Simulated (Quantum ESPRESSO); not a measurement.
# AlAs (F-43m): phonons by level of theory

Aim: how far do the phonons of AlAs (F-43m) hang on the functional and the potentials?

Main program and level: Quantum ESPRESSO 7.5; DFT LDA, scalar-relativistic, plane waves, PseudoDojo norm-conserving pseudopotentials.

### Step 1. Starting point

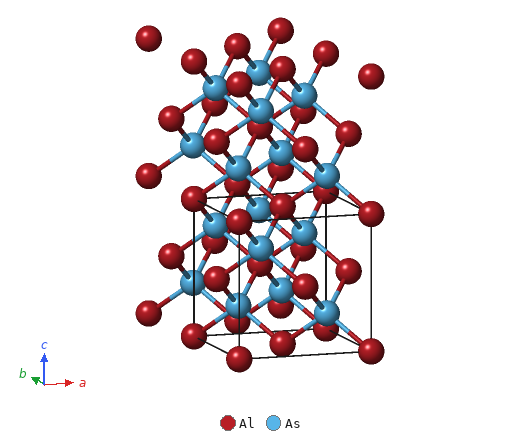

Start, viewed slightly off an axis; aluminium red, arsenic blue. 1×2×2 cells are drawn. This picture shows the conventional cell, with its axes. Bonds to atoms that aren't drawn are left out. Some periodic images of atoms are drawn too.

### Step 2. A first look

A cheap run with smearing and empty bands tells whether the crystal has a gap, which decides between fixed occupations and smearing later on.

probe.in

```
&CONTROL
  calculation = 'scf'
  prefix      = 'x'
  outdir      = './tmp'
  pseudo_dir  = './pseudo'
  tprnfor     = .true.
  tstress     = .true.
  verbosity   = 'high'
/
&SYSTEM
  ibrav       = 0
  nat         = 2
  ntyp        = 2
  ecutwfc     = 80.0
  occupations = 'smearing'
  smearing    = 'gaussian'
  degauss     = 0.01
/
&ELECTRONS
  conv_thr         = 1.0d-07
  mixing_beta      = 0.7
  electron_maxstep = 100
/
ATOMIC_SPECIES
 Al     26.9815  Al.upf
 As     74.9216  As.upf
CELL_PARAMETERS angstrom
    -2.830400000    0.000000000    2.830400000
     0.000000000    2.830400000    2.830400000
    -2.830400000    2.830400000    0.000000000
ATOMIC_POSITIONS crystal
 Al     0.000000000   0.000000000   0.000000000
 As     0.250000000   0.250000000   0.250000000
K_POINTS automatic
 6 6 6 0 0 0
```

On the command line:

```console
$ OMP_NUM_THREADS=1 mpirun -n 4 pw.x -nk 4 -in probe.in > probe.out
```

The log of the run:

```text
[banners, grids, parts of the stress and lines that vanish by symmetry left out]
Program PWSCF v.7.5
     Message from routine setup:
     using ibrav=0 with symmetry is DISCOURAGED, use correct ibrav instead
[...]
kinetic-energy cutoff     =      80.0000  Ry
     charge density cutoff     =     320.0000  Ry
     scf convergence threshold =      1.0E-07
[...]
Exchange-correlation= SLA  PW   NOGX NOGC
                           (   1   4   0   0   0   0   0)
[...]
24 Sym. Ops. (no inversion) found
[...]
(     0          1          0      )
                  (     0          0          1      )
[...]
(  0.0000000  1.0000000  0.0000000 )
                  ( -0.0000000 -0.0000000  1.0000000 )
[...]
(     1          0         -1      )
                  (     0          0         -1      )
[...]
(  0.0000000  1.0000000  0.0000000 )
[...]
(    -1          0          1      )
                  (    -1          0          0      )
[...]
( -0.0000000 -0.0000000  1.0000000 )
                  (  0.0000000 -1.0000000 -0.0000000 )
[...]
number of k points=    16  Gaussian smearing, width (Ry)=  0.0100
[...]
End of self-consistent calculation
[...]
the Fermi energy is     6.8684 ev
!    total energy              =    -216.74324414 Ry
[...]
convergence has been achieved in   6 iterations
[...]
atom    1 type  1   force =    -0.00000000   -0.00000000    0.00000000
     atom    2 type  2   force =    -0.00000000    0.00000000   -0.00000000
[...]
Total force =     0.000000     Total SCF correction =     0.000000
[...]
total   stress  (Ry/bohr**3)                   (kbar)     P=      -15.22
[...]
XML data file, charge density, pseudopotentials, collected wavefunctions

   JOB DONE.
```

It took 6.1 s on 4 MPI ranks of Arm Neoverse N1, shared host; 24 s of CPU time.

Read from the output:

- volume per atom: 22.67 Å³
- pressure: -1.522 GPa
- gap on the k-mesh: 1.349 eV

A gap of 1.3 eV opens on this mesh, so the crystal is taken as an insulator; the start stands at -1.5 GPa.

### Step 3. Relaxation

The relaxation runs at a cutoff a fifth above that of the response, since stress converges more slowly with the basis than frequencies do. Forces and stress are brought to rest with tight thresholds.

relax.in

```
&CONTROL
  calculation   = 'vc-relax'
  prefix        = 'x'
  outdir        = './tmp'
  pseudo_dir    = './pseudo'
  tprnfor       = .true.
  tstress       = .true.
  forc_conv_thr = 2.0d-05
  etot_conv_thr = 1.0d-07
  nstep         = 40
/
&SYSTEM
  ibrav       = 0
  nat         = 2
  ntyp        = 2
  ecutwfc     = 96
  occupations = 'fixed'
  nbnd        = 11
/
&ELECTRONS
  conv_thr         = 1.0d-11
  mixing_beta      = 0.7
  electron_maxstep = 100
/
&IONS
/
&CELL
  press_conv_thr = 0.2
/
ATOMIC_SPECIES
 Al     26.9815  Al.upf
 As     74.9216  As.upf
CELL_PARAMETERS angstrom
    -2.830400000    0.000000000    2.830400000
     0.000000000    2.830400000    2.830400000
    -2.830400000    2.830400000    0.000000000
ATOMIC_POSITIONS crystal
 Al     0.000000000   0.000000000   0.000000000
 As     0.250000000   0.250000000   0.250000000
K_POINTS automatic
 10 10 10 0 0 0
```

On the command line:

```console
$ OMP_NUM_THREADS=1 mpirun -n 4 pw.x -nk 4 -in relax.in > relax.out
```

The log of the run:

```text
[banners, grids, parts of the stress and lines that vanish by symmetry left out]
[banner, memory and clock lines left out]
Program PWSCF v.7.5

[...]
kinetic-energy cutoff     =      96.0000  Ry
     charge density cutoff     =     384.0000  Ry
     scf convergence threshold =      1.0E-11
[...]
energy convergence thresh.=      1.0E-07
     force convergence thresh. =      2.0E-05
     press convergence thresh. =      2.0E-01
     Exchange-correlation= SLA  PW   NOGX NOGC
                           (   1   4   0   0   0   0   0)
[...]
24 Sym. Ops. (no inversion) found
[...]
number of k points=    47
[...]
End of self-consistent calculation
[...]
highest occupied, lowest unoccupied level (ev):     6.2466    7.6012
!    total energy              =    -216.74432939 Ry
[...]
convergence has been achieved in  10 iterations
[...]
atom    1 type  1   force =    -0.00000000    0.00000000   -0.00000000
     atom    2 type  2   force =     0.00000000   -0.00000000    0.00000000
     Total force =     0.000000     Total SCF correction =     0.000000
[...]
total   stress  (Ry/bohr**3)                   (kbar)     P=      -14.10
[...]
number of bfgs steps    =   0
[...]
CELL_PARAMETERS (angstrom)
[...]
ATOMIC_POSITIONS (crystal)
Al              -0.0000000000        0.0000000000        0.0000000000
As               0.2500000000        0.2500000000        0.2500000000
[...]
New effective cutoffs (rho, wfc):  385.47   96.45
[...]
End of self-consistent calculation
[...]
highest occupied, lowest unoccupied level (ev):     6.3259    7.6688
!    total energy              =    -216.74450212 Ry
[...]
convergence has been achieved in   5 iterations
[...]
atom    1 type  1   force =    -0.00000000   -0.00000000   -0.00000000
     atom    2 type  2   force =     0.00000000    0.00000000    0.00000000
     Total force =     0.000000     Total SCF correction =     0.000000
[...]
total   stress  (Ry/bohr**3)                   (kbar)     P=       -9.03
[...]
number of bfgs steps    =   1
[...]
CELL_PARAMETERS (angstrom)
[...]
ATOMIC_POSITIONS (crystal)
Al               0.0000000000       -0.0000000000        0.0000000000
As               0.2500000000        0.2500000000        0.2500000000
[...]
New effective cutoffs (rho, wfc):  388.27   97.15
[...]
End of self-consistent calculation
[...]
highest occupied, lowest unoccupied level (ev):     6.4464    7.7714
!    total energy              =    -216.74461563 Ry
[...]
convergence has been achieved in   7 iterations
[...]
atom    1 type  1   force =     0.00000000   -0.00000000   -0.00000000
     atom    2 type  2   force =    -0.00000000   -0.00000000   -0.00000000
     Total force =     0.000000     Total SCF correction =     0.000000
[...]
total   stress  (Ry/bohr**3)                   (kbar)     P=       -1.10
[...]
number of bfgs steps    =   2
[...]
CELL_PARAMETERS (angstrom)
[...]
ATOMIC_POSITIONS (crystal)
[...]
New effective cutoffs (rho, wfc):  388.65   97.25
[...]
End of self-consistent calculation
[...]
highest occupied, lowest unoccupied level (ev):     6.4631    7.7856
!    total energy              =    -216.74461728 Ry
[...]
convergence has been achieved in   7 iterations
[...]
atom    1 type  1   force =    -0.00000000    0.00000000   -0.00000000
     atom    2 type  2   force =    -0.00000000    0.00000000   -0.00000000
     Total force =     0.000000     Total SCF correction =     0.000000
[...]
total   stress  (Ry/bohr**3)                   (kbar)     P=        0.02
[...]
number of bfgs steps    =   3
[...]
small trust_radius: resetting bfgs history
[...]
CELL_PARAMETERS (angstrom)
[...]
ATOMIC_POSITIONS (crystal)
[...]
New effective cutoffs (rho, wfc):  388.65   97.25
[...]
End of self-consistent calculation
[...]
highest occupied, lowest unoccupied level (ev):     6.4630    7.7855
!    total energy              =    -216.74461728 Ry
[...]
convergence has been achieved in   3 iterations
[...]
atom    1 type  1   force =    -0.00000000    0.00000000   -0.00000000
     atom    2 type  2   force =    -0.00000000   -0.00000000    0.00000000
     Total force =     0.000000     Total SCF correction =     0.000000
[...]
total   stress  (Ry/bohr**3)                   (kbar)     P=        0.01
[...]
bfgs converged in   5 scf cycles and   4 bfgs steps
[...]
End of BFGS Geometry Optimization
     Final enthalpy           =    -216.7446172784 Ry
     File ./tmp/x.bfgs deleted, as requested
[...]
CELL_PARAMETERS (angstrom)
[...]
ATOMIC_POSITIONS (crystal)
Al              -0.0000000000       -0.0000000000        0.0000000000
As               0.2500000000        0.2500000000        0.2500000000
[...]
Final scf calculation at the relaxed structure.
[...]
kinetic-energy cutoff     =      96.0000  Ry
     charge density cutoff     =     384.0000  Ry
     scf convergence threshold =      1.0E-13
[...]
press convergence thresh. =      2.0E-01
     Exchange-correlation= SLA  PW   NOGX NOGC
                           (   1   4   0   0   0   0   0)
[...]
24 Sym. Ops. (no inversion) found
[...]
number of k points=    47
[...]
c_bands:  1 eigenvalues not converged
     c_bands:  1 eigenvalues not converged
[...]
End of self-consistent calculation
[...]
highest occupied, lowest unoccupied level (ev):     6.4630    7.7855
!    total energy              =    -216.74461236 Ry
[...]
convergence has been achieved in  12 iterations
[...]
atom    1 type  1   force =     0.00000000    0.00000000    0.00000000
     atom    2 type  2   force =    -0.00000000   -0.00000000   -0.00000000
     Total force =     0.000000     Total SCF correction =     0.000000
[...]
total   stress  (Ry/bohr**3)                   (kbar)     P=       -0.00
[...]
XML data file, charge density, pseudopotentials, collected wavefunctions
```

Wall time 87 s (4 MPI ranks); 5.8 min of CPU time.

Relaxation path:

| step | energy less that of the first step (eV) | largest force (eV/Å) | pressure (GPa) | volume (Å³) |
| --- | --- | --- | --- | --- |
| 1 | 0.0000 | 0.0000 | -1.41 | 45.35 |
| 2 | -0.0024 | 0.0000 | -0.90 | 45.02 |
| 3 | -0.0039 | 0.0000 | -0.11 | 44.54 |
| 4 | -0.0039 | 0.0000 | 0.00 | 44.47 |
| 5 | -0.0039 | 0.0000 | 0.00 | 44.47 |
| 6 | -0.0039 | 0.0000 | 0.00 | 44.47 |

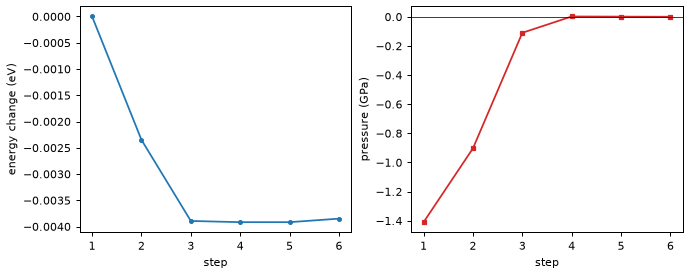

Energy and pressure along the relaxation.

| conventional cell, symmetrised | before | after | change |
| --- | --- | --- | --- |
| a (Å) | 5.661 | 5.624 | -0.6 % |
| b (Å) | 5.661 | 5.624 | -0.6 % |
| c (Å) | 5.661 | 5.624 | -0.6 % |
| volume (Å³/atom) | 22.67 | 22.24 | -1.9 % |

Final coordinates:

```
Al As
1.0
    -2.81205    0.00000    2.81205
     0.00000    2.81205    2.81205
    -2.81205    2.81205    0.00000
Al As
1 1
Direct
  0.00000 0.00000 0.00000
  0.25000 0.25000 0.25000
```

The last row of the table of steps is pw.x's closing run on a basis chosen anew for the final cell, so its energy can jump.

Numbers from this step:

```yaml
volume_per_atom: 22.24 Å³
pressure: 0 GPa
gap_on_the_k_mesh: 1.322 eV
```

The volume changes by -1.9 % from the cell with which this run began.

### Step 4. Ground state

Perturbation theory inherits every error of the wavefunctions, so the threshold is set near the limit of the arithmetic. With a gap, occupations are fixed, which also allows the response to an electric field.

scf.in

```
&CONTROL
  calculation = 'scf'
  prefix      = 'x'
  outdir      = './tmp'
  pseudo_dir  = './pseudo'
  tprnfor     = .true.
  tstress     = .true.
/
&SYSTEM
  ibrav       = 0
  nat         = 2
  ntyp        = 2
  ecutwfc     = 80.0
  occupations = 'fixed'
  nbnd        = 11
/
&ELECTRONS
  conv_thr         = 1.0d-12
  mixing_beta      = 0.7
  electron_maxstep = 100
/
ATOMIC_SPECIES
 Al     26.9815  Al.upf
 As     74.9216  As.upf
CELL_PARAMETERS angstrom
    -2.812054437    0.000000000    2.812054437
     0.000000000    2.812054437    2.812054437
    -2.812054437    2.812054437    0.000000000
ATOMIC_POSITIONS crystal
 Al     0.000000000   0.000000000   0.000000000
 As     0.250000000   0.250000000   0.250000000
K_POINTS automatic
 12 12 12 0 0 0
```

On the command line:

```console
$ OMP_NUM_THREADS=1 mpirun -n 4 pw.x -nk 4 -in scf.in > scf.out
```

The log of the run:

```text
[banners, grids, parts of the stress and lines that vanish by symmetry left out]
[banner, memory and clock lines left out]
Program PWSCF v.7.5

[...]
kinetic-energy cutoff     =      80.0000  Ry
     charge density cutoff     =     320.0000  Ry
     scf convergence threshold =      1.0E-12
[...]
Exchange-correlation= SLA  PW   NOGX NOGC
                           (   1   4   0   0   0   0   0)
[...]
24 Sym. Ops. (no inversion) found
[...]
number of k points=    72
[...]
End of self-consistent calculation
[...]
highest occupied, lowest unoccupied level (ev):     6.4629    7.7857
!    total energy              =    -216.74449647 Ry
[...]
convergence has been achieved in  11 iterations
[...]
atom    1 type  1   force =    -0.00000000   -0.00000000    0.00000000
     atom    2 type  2   force =    -0.00000000    0.00000000   -0.00000000
     Total force =     0.000000     Total SCF correction =     0.000000
[...]
total   stress  (Ry/bohr**3)                   (kbar)     P=       -1.19
[...]
XML data file, charge density, pseudopotentials, collected wavefunctions
```

The job ended after 32 s (4 MPI ranks).

This step gave:

```yaml
pressure: -0.119 GPa
gap_on_the_k_mesh: 1.323 eV
```

The cell stands at -0.12 GPa, close enough for phonons.

(Part 1 of 6 ends here.)

[Host names and launcher messages were left out of these logs when they were recorded.]

[Logs are printed without paths, hosts, clocks, repeated set-up lines and the standing remarks that a program may print on its own settings, such as how far it seeks lower states.]

[Hosts, paths, dates, database ids (printed as entryN), source tags and the programs' standing remarks are cut or masked in the printed files.]
